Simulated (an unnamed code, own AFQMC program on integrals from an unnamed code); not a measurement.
**Ge2H7 (doublet): AFQMC on the coupled-cluster ladder at distance Ge1–H5 along a hydrogen transfer = 1.802 Å, cc-pVDZ**

Aim: compute Ge2H7 (doublet) with auxiliary-field quantum Monte Carlo on the same integrals as coupled cluster, and set the energies side by side.

Method: cc-pVDZ, frozen cores; program: unnamed code, Gaussian basis, and an in-house AFQMC program on its integrals; all values are calculated.

To be run: PBE (unrestricted); CCSD(T) on UHF; r2SCAN (unrestricted); PBE0 (unrestricted); B3LYP (unrestricted); CCSDT(Q) on UHF; wB97M-V (unrestricted); CCSD(T) on UHF; B2PLYP (unrestricted); CCSD(T) on UHF; PBE (unrestricted); r2SCAN (unrestricted); PBE0 (unrestricted); B3LYP (unrestricted); wB97M-V (unrestricted); B2PLYP (unrestricted); Phaseless AFQMC, CISD trial on UHF.

53 further runs of the same task are left out: 5 that didn't finish, 48 set aside as unsound or not needed.

**1. The geometry**

The geometry derives from fragments relaxed apart (PBE0/def2-TZVP) and kept rigid, so it is no stationary point. A hydrogen atom is moved between rigid fragments. No spin-orbit coupling is included. The filled d shell of Ge may be among the frozen orbitals whatever the setting's name suggests; the logs give the count.

9 atoms, charge 0, spin multiplicity 2.

Atoms are counted from 1 here; the program's logs count them from 0.

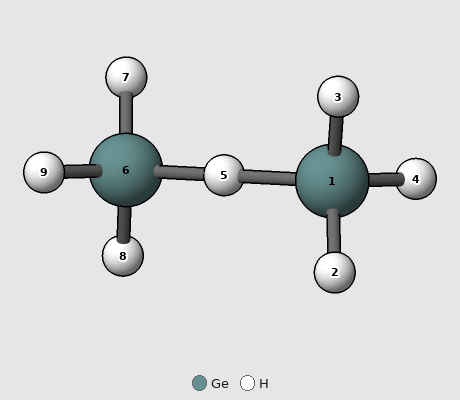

The structure; germanium teal, hydrogen white; atoms are numbered from 1 in the order of the file.

**2. PBE (unrestricted)**

Input file in.yaml:

```yaml
crystal:
  periodic: [false, false, false]
  atoms:
    - {symbol: Ge, position_ang: [-1.719197, 0.000000, 0.000000]}
    - {symbol: H, position_ang: [-2.230647, 1.446599, 0.000000]}
    - {symbol: H, position_ang: [-2.230646, -0.723300, 1.252792]}
    - {symbol: H, position_ang: [-2.230647, -0.723299, -1.252791]}
    - {symbol: H, position_ang: [0.082803, 0.000000, 0.000000]}
    - {symbol: Ge, position_ang: [1.719803, 0.000000, 0.000000]}
    - {symbol: H, position_ang: [2.188472, -1.465915, 0.000000]}
    - {symbol: H, position_ang: [2.188472, 0.732958, -1.269519]}
    - {symbol: H, position_ang: [2.188472, 0.732957, 1.269519]}
basis:
  gaussian: {orbitals: cc-pVDZ}
magnetization: {spin_polarized: true, initial_magnetization: 1}
hamiltonian: {xc: {name: PBE}}
output: {orbitals: {seedname: orbitals}}
```

On the command line:

```
$ dft run in.yaml --threads 1 --pin off --events-out ev --progress --plain --max-ram 5632MiB --backend cpu
```

The program printed:

```text
Functional definition: PBE
  name "PBE"
  cite "Perdew, Burke & Ernzerhof, Phys. Rev. Lett. 77, 3865 (1996) doi:10.1103/PhysRevLett.77.3865"
  parent pbe
  parameter kappa = 0.804
  parameter beta = 0.06672455060314922
  exchange = pbe_x(kappa = kappa, mu = beta*pi^2/3)
  correlation = pbe_c(beta = beta)
1156 factors; their error is unknown
mean field evaluation 1: about -113127.7157 eV, gradient 1.1e1 eV
mean field evaluation 2: about -113128.5630 eV, gradient 4.4e0 eV
mean field evaluation 4: about -113128.6848 eV, gradient 1.3e-1 eV
mean field evaluation 8: about -113128.6764 eV, gradient 1.1e-2 eV
mean field evaluation 16: about -113128.6764 eV, gradient 1.3e-5 eV
mean field -113128.67638667 eV, -4157.4021758392 hartree, gradient 1.3e-5 eV, S^2 0.751640; 0 other end points of the search recorded, 0 dependent functions left out
reference -113128.67643062 eV, -4157.4021774543 hartree; 36, 35 occupied and 53, 54 virtual orbitals, 1156 factors
Total energy: -113128.67643062 eV, -4157.4021774543 hartree
```

Wall time 2.6 s (1 thread of AMD EPYC 7R13 (Zen 3), shared host); peak memory 1.7 GiB.

From the report: ⟨S²⟩ of the determinant 0.752 (pure doublet: 0.75).

**3. CCSD(T) on UHF**

in.yaml, as its differences from that of step 2:

```diff
@@ -15,3 +15,2 @@
 magnetization: {spin_polarized: true, initial_magnetization: 1}
-hamiltonian: {xc: {name: PBE}}
-output: {orbitals: {seedname: orbitals}}
+correlation: {method: ccsd_t, electrons: outside_noble_gas, hamiltonian_folder: ham}
```

On the command line:

```
$ dft run in.yaml --threads 1 --pin off --events-out ev --progress --plain --max-ram 16896MiB --backend cuda --devices 0, --max-vram 18GiB
```

The program printed, shortened:

```text
Functional definition: HF
  name "HF"
  cite "Fock, Z. Phys. 61, 126 (1930) doi:10.1007/BF01340294"
  parent pbe
[...]
952 factors; integrals over basis functions are off by at most 1.1e-3 eV
[...]
mean field -113053.60432290 eV, -4154.6433283811 hartree, gradient 4.3e-6 eV, S^2 0.767923; 0 other end points of the search recorded, 0 dependent functions left out
28 core orbitals not correlated: weight in the atoms' cores, before any rotation towards them, 0.999 or more for the frozen orbitals, at most 0.000 for the correlated occupied ones
reference -113053.60432290 eV, -4154.6433283811 hartree; 8, 7 occupied and 53, 54 virtual orbitals, 952 factors
second order -5.87190539 eV of doubles, -0.00000000 eV of singles
cycle   1  -6.95614575 eV  change    -1.1e0 eV  update   7.7e-2
[...]
cycle   9  -7.36223037 eV  change    1.4e-5 eV  update   1.1e-5
perturbative correction -0.15627490 eV, -0.0057429968 hartree
Total energy: -113061.12282817 eV, -4154.9196283537 hartree
```

It took 9 s on 1 × NVIDIA H100 80GB HBM3 with 1 thread of AMD EPYC 7R13 (Zen 3), shared host; peak host memory 1.7 GiB.

From the report: ⟨S²⟩ of the determinant 0.768 (pure doublet: 0.75); correlation -7.5185 eV; T1 0.012; largest double amplitude 0.03.

This run also writes the integrals to the folder ham.

**4. r2SCAN (unrestricted)**

in.yaml, as its differences from that of step 3:

```diff
@@ -15,2 +15,2 @@
 magnetization: {spin_polarized: true, initial_magnetization: 1}
-correlation: {method: ccsd_t, electrons: outside_noble_gas, hamiltonian_folder: ham}
+hamiltonian: {xc: {name: r2SCAN}}
```

On the command line:

```
$ dft run in.yaml --threads 1 --pin off --events-out ev --progress --plain --max-ram 5632MiB --backend cpu
```

The program printed:

```text
Functional definition: r2SCAN
  name "r2SCAN"
  cite "Furness, Kaplan, Ning, Perdew & Sun, J. Phys. Chem. Lett. 11, 8208 (2020) doi:10.1021/acs.jpclett.0c02405"
  cite "Furness, Kaplan, Ning, Perdew & Sun, J. Phys. Chem. Lett. 11, 9248 (2020) doi:10.1021/acs.jpclett.0c03077"
  parent r2scan
  parameter k0 = 0.174
  parameter k1 = 0.065
  parameter a1 = 4.9479
  exchange = r2scan_x(k0 = k0, k1 = k1, a1 = a1)
  correlation = r2scan_c
1156 factors; their error is unknown
mean field evaluation 1: about -113145.1798 eV, gradient 8.5e0 eV
mean field evaluation 2: about -113145.6772 eV, gradient 2.5e0 eV
mean field evaluation 4: about -113145.7096 eV, gradient 1.9e-1 eV
mean field evaluation 8: about -113145.7050 eV, gradient 2.0e-2 eV
mean field evaluation 16: about -113145.7050 eV, gradient 6.0e-6 eV
mean field -113145.70501556 eV, -4158.0279664086 hartree, gradient 6.0e-6 eV, S^2 0.755755; 0 other end points of the search recorded, 0 dependent functions left out
reference -113145.70502944 eV, -4158.0279669187 hartree; 36, 35 occupied and 53, 54 virtual orbitals, 1156 factors
Total energy: -113145.70502944 eV, -4158.0279669187 hartree
```

Run time: 7 s. Hardware: 1 thread of AMD EPYC 7R13 (Zen 3), shared host; peak memory 1.7 GiB.

From the report: ⟨S²⟩ of the determinant 0.756 (pure doublet: 0.75).

**5. PBE0 (unrestricted)**

in.yaml, as its differences from that of step 4:

```diff
@@ -15,2 +15,3 @@
 magnetization: {spin_polarized: true, initial_magnetization: 1}
-hamiltonian: {xc: {name: r2SCAN}}
+hamiltonian: {xc: {name: PBE0}}
+output: {orbitals: {seedname: orbitals}}
```

The command is unchanged.

The program printed:

```text
Functional definition: PBE0
  name "PBE0"
  cite "Adamo & Barone, J. Chem. Phys. 110, 6158 (1999) doi:10.1063/1.478522"
  cite "Perdew, Burke & Ernzerhof, Phys. Rev. Lett. 77, 3865 (1996) doi:10.1103/PhysRevLett.77.3865"
  parent pbe
  parameter a = 0.25
  parameter kappa = 0.804
  parameter beta = 0.06672455060314922
  exchange = (1 - a)*pbe_x(kappa = kappa, mu = beta*pi^2/3) + a*exact_x
  correlation = pbe_c(beta = beta)
952 factors; integrals over basis functions are off by at most 1.1e-3 eV
mean field evaluation 1: about -113131.6484 eV, gradient 6.3e0 eV
mean field evaluation 2: about -113131.9039 eV, gradient 1.4e0 eV
mean field evaluation 4: about -113131.9458 eV, gradient 4.4e-1 eV
mean field evaluation 8: about -113131.9474 eV, gradient 1.4e-2 eV
mean field evaluation 16: about -113131.9475 eV, gradient 2.5e-5 eV
mean field -113131.94745001 eV, -4157.5223851997 hartree, gradient 2.4e-5 eV, S^2 0.753748; 0 other end points of the search recorded, 0 dependent functions left out
reference -113131.94748309 eV, -4157.5223864154 hartree; 36, 35 occupied and 53, 54 virtual orbitals, 952 factors
Total energy: -113131.94748309 eV, -4157.5223864154 hartree
```

Run time: 4.4 s. Hardware: 1 thread of AMD EPYC 7R13 (Zen 3), shared host; peak memory 1.7 GiB.

From the report: ⟨S²⟩ of the determinant 0.754 (pure doublet: 0.75).

**6. B3LYP (unrestricted)**

in.yaml, as its differences from that of step 5:

```diff
@@ -15,3 +15,2 @@
 magnetization: {spin_polarized: true, initial_magnetization: 1}
-hamiltonian: {xc: {name: PBE0}}
-output: {orbitals: {seedname: orbitals}}
+hamiltonian: {xc: {name: B3LYP}}
```

Same command.

The program printed, shortened:

```text
Functional definition: B3LYP
  name "B3LYP"
  cite "Stephens, Devlin, Chabalowski & Frisch, J. Phys. Chem. 98, 11623 (1994) doi:10.1021/j100096a001"
  cite "Becke, Phys. Rev. A 38, 3098 (1988) doi:10.1103/PhysRevA.38.3098"
  cite "Lee, Yang & Parr, Phys. Rev. B 37, 785 (1988) doi:10.1103/PhysRevB.37.785"
  cite "Vosko, Wilk & Nusair, Can. J. Phys. 58, 1200 (1980) doi:10.1139/p80-159"
[...]
952 factors; integrals over basis functions are off by at most 1.1e-3 eV
[...]
mean field -113149.20333442 eV, -4158.1565272554 hartree, gradient 2.5e-5 eV, S^2 0.752417; 0 other end points of the search recorded, 0 dependent functions left out
reference -113149.20363049 eV, -4158.1565381356 hartree; 36, 35 occupied and 53, 54 virtual orbitals, 952 factors
Total energy: -113149.20363049 eV, -4158.1565381356 hartree
```

It took 4.5 s on 1 thread of AMD EPYC 7R13 (Zen 3), shared host; peak memory 1.7 GiB.

From the report: ⟨S²⟩ of the determinant 0.752 (pure doublet: 0.75).

**7. CCSDT(Q) on UHF**

in.yaml, as its differences from that of step 6:

```diff
@@ -15,2 +15,2 @@
 magnetization: {spin_polarized: true, initial_magnetization: 1}
-hamiltonian: {xc: {name: B3LYP}}
+correlation: {method: ccsdt_q, electrons: outside_noble_gas}
```

On the command line:

```
$ dft run in.yaml --threads 1 --pin off --events-out ev --progress --plain --max-ram 16896MiB --backend cuda --devices 0, --max-vram 18GiB
```

The program printed, shortened:

```text
Functional definition: HF
  name "HF"
  cite "Fock, Z. Phys. 61, 126 (1930) doi:10.1007/BF01340294"
  parent pbe
[...]
1779 factors; integrals over basis functions are off by at most 2.5e-7 eV
[...]
mean field -113053.60455683 eV, -4154.6433369782 hartree, gradient 2.9e-6 eV, S^2 0.767923; 0 other end points of the search recorded, 0 dependent functions left out
28 core orbitals not correlated: weight in the atoms' cores, before any rotation towards them, 0.999 or more for the frozen orbitals, at most 0.000 for the correlated occupied ones
reference -113053.60455683 eV, -4154.6433369782 hartree; 8, 7 occupied and 53, 54 virtual orbitals, 1779 factors
second order -5.87197711 eV of doubles, -0.00000000 eV of singles
cycle   1  -6.95615667 eV  change    -1.1e0 eV  update   8.4e-2
[...]
cycle  14  -7.55320225 eV  change   -9.1e-7 eV  update   4.6e-7
perturbative correction -0.00486519 eV, -0.0001787924 hartree
Total energy: -113061.16262427 eV, -4154.9210908333 hartree
```

It took 22 s on 1 × NVIDIA H100 80GB HBM3 with 1 thread of AMD EPYC 7R13 (Zen 3), shared host; peak host memory 1.7 GiB.

From the report: ⟨S²⟩ of the determinant 0.768 (pure doublet: 0.75); correlation -7.5581 eV; T1 0.012; largest double amplitude 0.03.

**8. wB97M-V (unrestricted)**

in.yaml, as its differences from that of step 7:

```diff
@@ -15,2 +15,3 @@
 magnetization: {spin_polarized: true, initial_magnetization: 1}
-correlation: {method: ccsdt_q, electrons: outside_noble_gas}
+hamiltonian: {xc: {name: wB97M-V}}
+output: {orbitals: {seedname: orbitals}}
```

On the command line:

```
$ dft run in.yaml --threads 1 --pin off --events-out ev --progress --plain --max-ram 5632MiB --backend cpu
```

The program printed, shortened:

```text
Functional definition: wB97M-V
  name "wB97M-V"
  cite "Mardirossian & Head-Gordon, J. Chem. Phys. 144, 214110 (2016) doi:10.1063/1.4952647"
  cite "Becke, J. Chem. Phys. 107, 8554 (1997) doi:10.1063/1.475007"
  cite "Vydrov & Van Voorhis, J. Chem. Phys. 133, 244103 (2010) doi:10.1063/1.3521275"
  # Of w^i u^j: cxij and so on, Table III.
[...]
  gx(w, u) = 1 - cx + cx01*u + cx10*w
  gss(w, u) = css00 + css04*u^4 + css10*w + css20*w^2 + css43*w^4*u^3
  gos(w, u) = cos00 + cos10*w + (cos20 + cos21*u)*w^2 + (cos60 + cos61*u)*w^6
[...]
      + integral(e_c_pw_mod_opposite_spin*gos(b97_w_opposite, b97_u_opposite)) + vv10(b, c)
952 factors; integrals over basis functions are off by at most 1.1e-3 eV
299 factors; integrals over basis functions are off by at most 4.6e-6 eV
[...]
mean field -113139.01500820 eV, -4157.7821131725 hartree, gradient 7.4e-5 eV, S^2 0.754130; 0 other end points of the search recorded, 0 dependent functions left out
reference -113139.01505629 eV, -4157.7821149400 hartree; 36, 35 occupied and 53, 54 virtual orbitals, 952 factors
Total energy: -113139.01505629 eV, -4157.7821149400 hartree
```

It took 15 s on 1 thread of AMD EPYC 7R13 (Zen 3), shared host; peak memory 1.7 GiB.

From the report: ⟨S²⟩ of the determinant 0.754 (pure doublet: 0.75).

**9. CCSD(T) on UHF**

in.yaml, as its differences from that of step 8:

```diff
@@ -13,5 +13,4 @@
 basis:
-  gaussian: {orbitals: cc-pVDZ}
+  gaussian: {orbitals: def2-TZVPP}
 magnetization: {spin_polarized: true, initial_magnetization: 1}
-hamiltonian: {xc: {name: wB97M-V}}
-output: {orbitals: {seedname: orbitals}}
+correlation: {method: ccsd_t, electrons: outside_noble_gas}
```

On the command line:

```
$ dft run in.yaml --threads 1 --pin off --events-out ev --progress --plain --max-ram 16896MiB --backend cuda --devices 0, --max-vram 18GiB
```

The program printed, shortened:

```text
Functional definition: HF
  name "HF"
  cite "Fock, Z. Phys. 61, 126 (1930) doi:10.1007/BF01340294"
  parent pbe
[...]
1163 factors; integrals over basis functions are off by at most 1.1e-3 eV
[...]
mean field -113055.50766984 eV, -4154.7132750911 hartree, gradient 2.6e-6 eV, S^2 0.768862; 0 other end points of the search recorded, 0 dependent functions left out
28 core orbitals not correlated: weight in the atoms' cores, before any rotation towards them, 0.999 or more for the frozen orbitals, at most 0.000 for the correlated occupied ones
reference -113055.50766984 eV, -4154.7132750911 hartree; 8, 7 occupied and 158, 159 virtual orbitals, 1163 factors
second order -7.27076528 eV of doubles, -0.00000000 eV of singles
cycle   1  -8.29170996 eV  change    -1.0e0 eV  update   7.7e-2
[...]
cycle   9  -8.69579199 eV  change    1.0e-5 eV  update   1.4e-5
perturbative correction -0.24063684 eV, -0.0088432409 hartree
Total energy: -113064.44409867 eV, -4155.0416827933 hartree
```

Run time: 7.5 s. Hardware: 1 × NVIDIA H100 80GB HBM3 with 1 thread of AMD EPYC 7R13 (Zen 3), shared host; peak host memory 1.7 GiB.

From the report: ⟨S²⟩ of the determinant 0.769 (pure doublet: 0.75); correlation -8.9364 eV; T1 0.013; largest double amplitude 0.02.

**10. B2PLYP (unrestricted)**

in.yaml, as its differences from that of step 9:

```diff
@@ -13,4 +13,5 @@
 basis:
-  gaussian: {orbitals: def2-TZVPP}
+  gaussian: {orbitals: cc-pVDZ}
 magnetization: {spin_polarized: true, initial_magnetization: 1}
-correlation: {method: ccsd_t, electrons: outside_noble_gas}
+hamiltonian: {xc: {name: B2PLYP}}
+correlation: {electrons: outside_noble_gas}
```

On the command line:

```
$ dft run in.yaml --threads 1 --pin off --events-out ev --progress --plain --max-ram 5632MiB --backend cpu
```

The program printed, shortened:

```text
Functional definition: B2PLYP
  name "B2PLYP"
  cite "Grimme, J. Chem. Phys. 124, 034108 (2006) doi:10.1063/1.2148954"
  cite "Becke, Phys. Rev. A 38, 3098 (1988) doi:10.1103/PhysRevA.38.3098"
  cite "Lee, Yang & Parr, Phys. Rev. B 37, 785 (1988) doi:10.1103/PhysRevB.37.785"
[...]
952 factors; integrals over basis functions are off by at most 1.1e-3 eV
[...]
mean field -113121.00352976 eV, -4157.1202035487 hartree, gradient 9.3e-6 eV, S^2 0.756960; 0 other end points of the search recorded, 0 dependent functions left out
28 core orbitals not correlated: weight in the atoms' cores, before any rotation towards them, 0.999 or more for the frozen orbitals, at most 0.001 for the correlated occupied ones
reference -113121.00371899 eV, -4157.1202105025 hartree; 8, 7 occupied and 53, 54 virtual orbitals, 952 factors
second order -7.34294857 eV of doubles, -0.00000000 eV of singles
Total energy: -113122.98631510 eV, -4157.1930695658 hartree
```

Wall time 4.5 s (1 thread of AMD EPYC 7R13 (Zen 3), shared host); peak memory 1.7 GiB.

From the report: ⟨S²⟩ of the determinant 0.757 (pure doublet: 0.75).

**11. CCSD(T) on UHF**

in.yaml, as its differences from that of step 10:

```diff
@@ -13,5 +13,4 @@
 basis:
-  gaussian: {orbitals: cc-pVDZ}
+  gaussian: {orbitals: "def2-QZVPP.json"}
 magnetization: {spin_polarized: true, initial_magnetization: 1}
-hamiltonian: {xc: {name: B2PLYP}}
-correlation: {electrons: outside_noble_gas}
+correlation: {method: ccsd_t, electrons: outside_noble_gas}
```

On the command line:

```
$ dft run in.yaml --threads 1 --pin off --events-out ev --progress --plain --max-ram 16896MiB --backend cuda --devices 0, --max-vram 18GiB
```

The program printed, shortened:

```text
Functional definition: HF
  name "HF"
  cite "Fock, Z. Phys. 61, 126 (1930) doi:10.1007/BF01340294"
  parent pbe
[...]
2413 factors; integrals over basis functions are off by at most 1.1e-3 eV
[...]
mean field -113057.82247113 eV, -4154.7983424696 hartree, gradient 3.7e-6 eV, S^2 0.769202; 0 other end points of the search recorded, 0 dependent functions left out
28 core orbitals not correlated: weight in the atoms' cores, before any rotation towards them, 0.999 or more for the frozen orbitals, at most 0.000 for the correlated occupied ones
reference -113057.82247113 eV, -4154.7983424696 hartree; 8, 7 occupied and 352, 353 virtual orbitals, 2413 factors
second order -7.72731062 eV of doubles, -0.00000000 eV of singles
cycle   1  -8.64227859 eV  change   -9.1e-1 eV  update   7.7e-2
[...]
cycle  10  -9.04805510 eV  change    8.6e-6 eV  update   6.0e-6
perturbative correction -0.26830293 eV, -0.0098599508 hartree
Total energy: -113067.13882916 eV, -4155.1407123122 hartree
```

Run time: 56 s. Hardware: 1 × NVIDIA H100 80GB HBM3 with 1 thread of AMD EPYC 7R13 (Zen 3), shared host; peak host memory 1.8 GiB.

From the report: ⟨S²⟩ of the determinant 0.769 (pure doublet: 0.75); correlation -9.3164 eV; T1 0.013; largest double amplitude 0.03.

**12. PBE (unrestricted)**

in.yaml, as its differences from that of step 11:

```diff
@@ -13,4 +13,5 @@
 basis:
-  gaussian: {orbitals: "def2-QZVPP.json"}
+  gaussian: {orbitals: def2-TZVP}
 magnetization: {spin_polarized: true, initial_magnetization: 1}
-correlation: {method: ccsd_t, electrons: outside_noble_gas}
+hamiltonian: {xc: {name: PBE}}
+output: {orbitals: {seedname: orbitals}}
```

Launched as before.

The program printed:

```text
Functional definition: PBE
  name "PBE"
  cite "Perdew, Burke & Ernzerhof, Phys. Rev. Lett. 77, 3865 (1996) doi:10.1103/PhysRevLett.77.3865"
  parent pbe
  parameter kappa = 0.804
  parameter beta = 0.06672455060314922
  exchange = pbe_x(kappa = kappa, mu = beta*pi^2/3)
  correlation = pbe_c(beta = beta)
1024 factors; their error is unknown
mean field evaluation 1: about -113129.0538 eV, gradient 2.4e1 eV
mean field evaluation 2: about -113129.6613 eV, gradient 2.7e1 eV
mean field evaluation 4: about -113130.6259 eV, gradient 4.6e-1 eV
mean field evaluation 8: about -113130.6034 eV, gradient 5.2e-2 eV
mean field evaluation 16: about -113130.6034 eV, gradient 2.0e-5 eV
mean field -113130.60339196 eV, -4157.4729919776 hartree, gradient 2.0e-5 eV, S^2 0.751892; 0 other end points of the search recorded, 0 dependent functions left out
reference -113130.60343782 eV, -4157.4729936626 hartree; 36, 35 occupied and 102, 103 virtual orbitals, 1024 factors
Total energy: -113130.60343782 eV, -4157.4729936626 hartree
```

Run time: 2.9 s. Hardware: 1 × NVIDIA H100 80GB HBM3 with 1 thread of AMD EPYC 7R13 (Zen 3), shared host; peak host memory 1.7 GiB.

From the report: ⟨S²⟩ of the determinant 0.752 (pure doublet: 0.75).

**13. r2SCAN (unrestricted)**

in.yaml, as its differences from that of step 12:

```diff
@@ -15,3 +15,2 @@
 magnetization: {spin_polarized: true, initial_magnetization: 1}
-hamiltonian: {xc: {name: PBE}}
-output: {orbitals: {seedname: orbitals}}
+hamiltonian: {xc: {name: r2SCAN}}
```

Same command.

The program printed:

```text
Functional definition: r2SCAN
  name "r2SCAN"
  cite "Furness, Kaplan, Ning, Perdew & Sun, J. Phys. Chem. Lett. 11, 8208 (2020) doi:10.1021/acs.jpclett.0c02405"
  cite "Furness, Kaplan, Ning, Perdew & Sun, J. Phys. Chem. Lett. 11, 9248 (2020) doi:10.1021/acs.jpclett.0c03077"
  parent r2scan
  parameter k0 = 0.174
  parameter k1 = 0.065
  parameter a1 = 4.9479
  exchange = r2scan_x(k0 = k0, k1 = k1, a1 = a1)
  correlation = r2scan_c
1024 factors; their error is unknown
mean field evaluation 1: about -113146.8271 eV, gradient 1.8e1 eV
mean field evaluation 2: about -113147.2983 eV, gradient 1.8e1 eV
mean field evaluation 4: about -113147.6942 eV, gradient 4.6e-1 eV
mean field evaluation 8: about -113147.6778 eV, gradient 6.8e-2 eV
mean field evaluation 16: about -113147.6778 eV, gradient 5.0e-5 eV
mean field -113147.67783902 eV, -4158.1004663332 hartree, gradient 5.0e-5 eV, S^2 0.756216; 0 other end points of the search recorded, 0 dependent functions left out
reference -113147.67785412 eV, -4158.1004668881 hartree; 36, 35 occupied and 102, 103 virtual orbitals, 1024 factors
Total energy: -113147.67785412 eV, -4158.1004668881 hartree
```

It took 3.4 s on 1 × NVIDIA H100 80GB HBM3 with 1 thread of AMD EPYC 7R13 (Zen 3), shared host; peak host memory 1.7 GiB.

From the report: ⟨S²⟩ of the determinant 0.756 (pure doublet: 0.75).

(Continued in part 2 of 2.)
